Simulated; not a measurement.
# BF (triplet): one geometry, many settings

Aim: run BF (triplet) at one geometry under a spread of methods and options, and see what each costs and gives.

Method: the settings change from run to run; program: unnamed code, Gaussian basis.

12 further runs of the same task are left out: 3 for a known fault of the program, 1 that didn't finish, 8 set aside as unsound or not needed.

### 1 The geometry

The geometry is a PBE0/def2-TZVPD stationary point (not a proven minimum) of the parent state, kept for this charge and spin.

2 atoms, charge 0, spin multiplicity 3.

Atoms are counted from 1 here; the program's logs count them from 0.

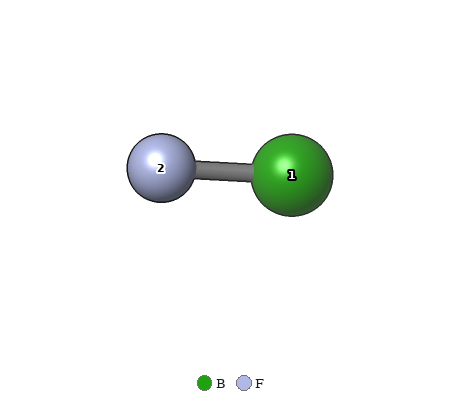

The geometry (boron green, fluorine light blue); atoms are numbered from 1 in the order of the file.

Coordinates:

```
B     0.0000    0.0000    0.0000
F     0.0000    0.0000    1.4027
```

### 2 HF/6-31++G**

File in.yaml:

```yaml
crystal:
  periodic: [false, false, false]
  atoms:
    - {symbol: B, position_ang: [0.000000, 0.000000, 0.000000]}
    - {symbol: F, position_ang: [0.000000, 0.000000, 1.402700]}
basis:
  gaussian: {orbitals: "6-31++G**"}
magnetization: {spin_polarized: false, initial_magnetization: 2}
hamiltonian: {xc: hf}
scf: {lower_state_search: off}
output: {orbitals: {seedname: orbitals}}
```

Launch:

```sh
> dft run in.yaml --threads 1 --pin off --events-out ev --progress --plain --max-ram 2393MiB
```

What it wrote:

```text
Functional definition: HF
  name "HF"
  cite "Fock, Z. Phys. 61, 126 (1930) doi:10.1007/BF01340294"
  parent pbe
  exchange = exact_x
  correlation = 0
these checks for a lower state are left out or cut short: stability, starts, cluster_reference, orbital_swaps, neighbouring_geometries, increment
403 factors; their error is unknown
mean field evaluation 1: about -3371.6664 eV, gradient 2.2e1 eV
mean field evaluation 2: about -3373.7890 eV, gradient 1.6e1 eV
mean field evaluation 4: about -3374.4506 eV, gradient 8.1e-1 eV
mean field evaluation 8: about -3374.4554 eV, gradient 1.6e-1 eV
mean field -3374.52278963 eV, -124.0114251853 hartree, gradient 1.3e-6 eV, S^2 2.000000; 0 other end points of the search recorded, 0 dependent functions left out
reference -3374.52278963 eV, -124.0114251853 hartree; 8, 6 occupied and 30, 32 virtual orbitals, 403 factors
Total energy: -3374.52278963 eV, -124.0114251853 hartree
Checks for a lower state left out: stability, starts, cluster_reference, orbital_swaps, neighbouring_geometries, increment
```

Wall time 0.09 s (1 thread of Arm Neoverse V2, shared host).

### 3 MRCISD+Q(6,4)/6-31G

File in.yaml:

```yaml
crystal:
  periodic: [false, false, false]
  atoms:
    - {symbol: B, position_ang: [0.000000, 0.000000, 0.000000]}
    - {symbol: F, position_ang: [0.000000, 0.000000, 1.402700]}
basis:
  gaussian: {orbitals: 6-31G}
magnetization: {spin_polarized: false, initial_magnetization: 2}
correlation: {method: fic_mrcisd_q, electrons: all, active_space: {window: {electrons: 6, orbitals: 4}}}
```

The command is unchanged.

What it wrote:

```text
Functional definition: HF
  name "HF"
  cite "Fock, Z. Phys. 61, 126 (1930) doi:10.1007/BF01340294"
  parent pbe
  exchange = exact_x
  correlation = 0
201 factors; integrals over basis functions are off by at most 1.5e-4 eV
mean field evaluation 1: about -3371.7429 eV, gradient 1.9e1 eV
mean field evaluation 2: about -3371.7463 eV, gradient 1.9e1 eV
mean field evaluation 4: about -3373.4216 eV, gradient 2.3e0 eV
mean field evaluation 8: about -3373.4520 eV, gradient 8.3e-2 eV
mean field evaluation 16: about -3373.4569 eV, gradient 4.4e-1 eV
mean field -3373.45203497 eV, -123.9720756773 hartree, gradient 1.1e-6 eV, S^2 2.000000; 2 other end points of the search recorded, 0 dependent functions left out
reference -3373.45203497 eV, -123.9720756773 hartree; 8, 6 occupied and 10, 12 virtual orbitals, 201 factors
state -3373.45818048 eV, -123.9723015204 hartree
contracted CI cycle   1: correlation 0.00000000 eV, 0.0000000000 hartree, residual 2.20e1 eV
contracted CI cycle   2: correlation -3.73964250 eV, -0.1374293271 hartree, residual 3.53e0 eV
contracted CI cycle   3: correlation -3.92602760 eV, -0.1442788532 hartree, residual 1.41e0 eV
contracted CI cycle   4: correlation -3.95285025 eV, -0.1452645672 hartree, residual 3.88e-1 eV
contracted CI cycle   5: correlation -3.95537074 eV, -0.1453571936 hartree, residual 1.30e-1 eV
contracted CI cycle   6: correlation -3.95558619 eV, -0.1453651114 hartree, residual 4.13e-2 eV
contracted CI cycle   7: correlation -3.95560875 eV, -0.1453659404 hartree, residual 1.58e-2 eV
contracted CI cycle   8: correlation -3.95561142 eV, -0.1453660386 hartree, residual 5.10e-3 eV
contracted CI cycle   9: correlation -3.95561174 eV, -0.1453660501 hartree, residual 1.71e-3 eV
contracted CI cycle  10: correlation -3.95561177 eV, -0.1453660513 hartree, residual 5.04e-4 eV
state -3373.45818048 eV, -123.9723015204 hartree; corrected -3377.60250032 eV, -124.1246024657 hartree
Total energy: -3377.60250032 eV, -124.1246024657 hartree
```

Run time: 0.51 s. Hardware: 1 thread of Arm Neoverse V2, shared host.

From the report: 8 determinants; active occupations 2.00, 2.00, 1.00, 1.00.

### 4 MP2 on ROHF/STO-3G

File in.yaml:

```yaml
crystal:
  periodic: [false, false, false]
  atoms:
    - {symbol: B, position_ang: [0.000000, 0.000000, 0.000000]}
    - {symbol: F, position_ang: [0.000000, 0.000000, 1.402700]}
basis:
  gaussian: {orbitals: STO-3G}
magnetization: {spin_polarized: false, initial_magnetization: 2}
correlation: {method: mp2, electrons: all}
scf: {lower_state_search: light}
```

The command is unchanged.

What it wrote:

```text
Functional definition: HF
  name "HF"
  cite "Fock, Z. Phys. 61, 126 (1930) doi:10.1007/BF01340294"
  parent pbe
  exchange = exact_x
  correlation = 0
133 factors; integrals over basis functions are off by at most 2.8e-5 eV
mean field evaluation 1: about -3325.5273 eV, gradient 1.2e1 eV
mean field evaluation 2: about -3325.5731 eV, gradient 1.2e1 eV
mean field evaluation 4: about -3326.8040 eV, gradient 1.8e0 eV
mean field evaluation 8: about -3326.8270 eV, gradient 2.6e-3 eV
mean field evaluation 16: about -3326.8270 eV, gradient 7.5e-6 eV
mean field -3326.82696868 eV, -122.2586360947 hartree, gradient 5.5e-6 eV, S^2 2.000000; 2 other end points of the search recorded, 0 dependent functions left out
mean field evaluation 32: about -3326.8577 eV, gradient 2.3e-4 eV
reference -3326.82696868 eV, -122.2586360947 hartree; 8, 6 occupied and 2, 4 virtual orbitals, 133 factors
second order -1.04942599 eV of doubles, -0.01112524 eV of singles
Total energy: -3327.88751991 eV, -122.2976106334 hartree
```

Wall time 0.06 s (1 thread of Arm Neoverse V2, shared host).

### 5 CCSDT on UHF/STO-3G

File in.yaml:

```yaml
crystal:
  periodic: [false, false, false]
  atoms:
    - {symbol: B, position_ang: [0.000000, 0.000000, 0.000000]}
    - {symbol: F, position_ang: [0.000000, 0.000000, 1.402700]}
basis:
  gaussian: {orbitals: STO-3G}
magnetization: {spin_polarized: true, initial_magnetization: 2}
correlation: {method: ccsdt, electrons: outside_noble_gas}
scf: {lower_state_search: full}
output: {forces: true}
```

Launched as before.

What it wrote:

```text
Functional definition: HF
  name "HF"
  cite "Fock, Z. Phys. 61, 126 (1930) doi:10.1007/BF01340294"
  parent pbe
  exchange = exact_x
  correlation = 0
149 factors; integrals over basis functions are off by at most 3.5e-8 eV
mean field evaluation 1: about -3325.2476 eV, gradient 8.9e0 eV
mean field evaluation 2: about -3325.2998 eV, gradient 8.8e0 eV
mean field evaluation 4: about -3326.7128 eV, gradient 2.2e0 eV
mean field evaluation 8: about -3326.8591 eV, gradient 2.7e-4 eV
mean field evaluation 16: about -3326.6733 eV, gradient 2.2e0 eV
mean field evaluation 32: about -3313.8602 eV, gradient 3.3e-1 eV
mean field evaluation 64: about -3316.5070 eV, gradient 4.8e-2 eV
mean field evaluation 96: about -3321.1369 eV, gradient 1.2e0 eV
mean field -3326.85772353 eV, -122.2597663145 hartree, gradient 2.2e-6 eV, S^2 2.008008; 6 other end points of the search recorded, 0 dependent functions left out
2 core orbitals not correlated: weight in the atoms' cores, before any rotation towards them, 1.000 or more for the frozen orbitals, at most 0.000 for the correlated occupied ones
reference -3326.85772353 eV, -122.2597663145 hartree; 6, 4 occupied and 2, 4 virtual orbitals, 149 factors
second order -1.06039169 eV of doubles, -0.00000000 eV of singles
cycle   1  -1.12812747 eV  change   -6.8e-2 eV  update   8.9e-2
cycle   2  -1.32827730 eV  change   -2.0e-1 eV  update   4.6e-2
cycle   3  -1.47608512 eV  change   -1.5e-1 eV  update   2.7e-2
cycle   4  -1.49348736 eV  change   -1.7e-2 eV  update   8.8e-3
cycle   5  -1.49717268 eV  change   -3.7e-3 eV  update   5.7e-3
cycle   6  -1.49997201 eV  change   -2.8e-3 eV  update   3.0e-3
cycle   7  -1.50288479 eV  change   -2.9e-3 eV  update   2.0e-3
cycle   8  -1.50257018 eV  change    3.1e-4 eV  update   8.5e-4
cycle   9  -1.50363138 eV  change   -1.1e-3 eV  update   3.6e-4
cycle  10  -1.50383859 eV  change   -2.1e-4 eV  update   1.6e-4
cycle  11  -1.50362553 eV  change    2.1e-4 eV  update   6.1e-5
cycle  12  -1.50367897 eV  change   -5.3e-5 eV  update   2.3e-5
cycle  13  -1.50368440 eV  change   -5.4e-6 eV  update   9.3e-6
cycle  14  -1.50369042 eV  change   -6.0e-6 eV  update   3.9e-6
cycle  15  -1.50369427 eV  change   -3.8e-6 eV  update   2.0e-6
cycle  16  -1.50369323 eV  change    1.0e-6 eV  update   7.5e-7
cycle  17  -1.50369269 eV  change    5.4e-7 eV  update   4.2e-7
the calculation of the forces begins
Total energy: -3328.36141622 eV, -122.3150260015 hartree
Atom 0 at     0.000000     0.000000     0.000000 Å, force     0.000000    -0.000000     3.265431 eV/Å
Atom 1 at     0.000000     0.000000     1.402700 Å, force    -0.000000     0.000000    -3.265431 eV/Å
Dipole moment:     0.000000    -0.000000    -0.068110 e Å
```

Wall time 0.48 s (1 thread of Arm Neoverse V2, shared host).

From the report: ⟨S²⟩ of the determinant 2.008 (pure triplet: 2.00); correlation -1.5037 eV; T1 0.026; largest double amplitude 0.07.

### 6 CCSD(T) on UHF/x2c-TZVPPall

File in.yaml:

```yaml
crystal:
  periodic: [false, false, false]
  atoms:
    - {symbol: B, position_ang: [0.000000, 0.000000, 0.000000]}
    - {symbol: F, position_ang: [0.000000, 0.000000, 1.402700]}
basis:
  gaussian: {orbitals: x2c-TZVPPall}
magnetization: {spin_polarized: true, initial_magnetization: 2}
correlation: {method: ccsd_t, electrons: outside_noble_gas}
```

Same command.

What it wrote:

```text
Functional definition: HF
  name "HF"
  cite "Fock, Z. Phys. 61, 126 (1930) doi:10.1007/BF01340294"
  parent pbe
  exchange = exact_x
  correlation = 0
403 factors; integrals over basis functions are off by at most 1.7e-3 eV
mean field evaluation 1: about -3376.1261 eV, gradient 1.5e1 eV
mean field evaluation 2: about -3376.1293 eV, gradient 1.5e1 eV
mean field evaluation 4: about -3378.1721 eV, gradient 3.7e0 eV
mean field evaluation 8: about -3378.4087 eV, gradient 2.6e-1 eV
mean field evaluation 16: about -3378.3529 eV, gradient 1.6e0 eV
mean field evaluation 32: about -3378.3592 eV, gradient 1.5e0 eV
mean field evaluation 64: about -3372.2547 eV, gradient 6.3e-3 eV
mean field -3378.40991745 eV, -124.1542744980 hartree, gradient 4.8e-6 eV, S^2 2.002818; 2 other end points of the search recorded, 0 dependent functions left out
2 core orbitals not correlated: weight in the atoms' cores, before any rotation towards them, 1.000 or more for the frozen orbitals, at most 0.000 for the correlated occupied ones
reference -3378.40991745 eV, -124.1542744980 hartree; 6, 4 occupied and 54, 56 virtual orbitals, 403 factors
second order -8.00323140 eV of doubles, -0.00000000 eV of singles
cycle   1  -7.86474735 eV  change    1.4e-1 eV  update   7.1e-2
cycle   2  -8.05668051 eV  change   -1.9e-1 eV  update   2.3e-2
cycle   3  -8.11942431 eV  change   -6.3e-2 eV  update   1.5e-2
cycle   4  -8.11196844 eV  change    7.5e-3 eV  update   4.3e-3
cycle   5  -8.11056927 eV  change    1.4e-3 eV  update   1.7e-3
cycle   6  -8.11147664 eV  change   -9.1e-4 eV  update   4.3e-4
cycle   7  -8.11146848 eV  change    8.2e-6 eV  update   1.8e-4
cycle   8  -8.11144506 eV  change    2.3e-5 eV  update   6.1e-5
cycle   9  -8.11145842 eV  change   -1.3e-5 eV  update   2.8e-5
cycle  10  -8.11145317 eV  change    5.3e-6 eV  update   8.8e-6
perturbative correction -0.25994213 eV, -0.0095526969 hartree
Total energy: -3386.78131275 eV, -124.4619176006 hartree
Relativity: scalar
```

Wall time 1.7 s (1 thread of Arm Neoverse V2, shared host).

From the report: ⟨S²⟩ of the determinant 2.003 (pure triplet: 2.00); correlation -8.3714 eV; T1 0.019; largest double amplitude 0.02.

(Part 1 of 2 ends here.)
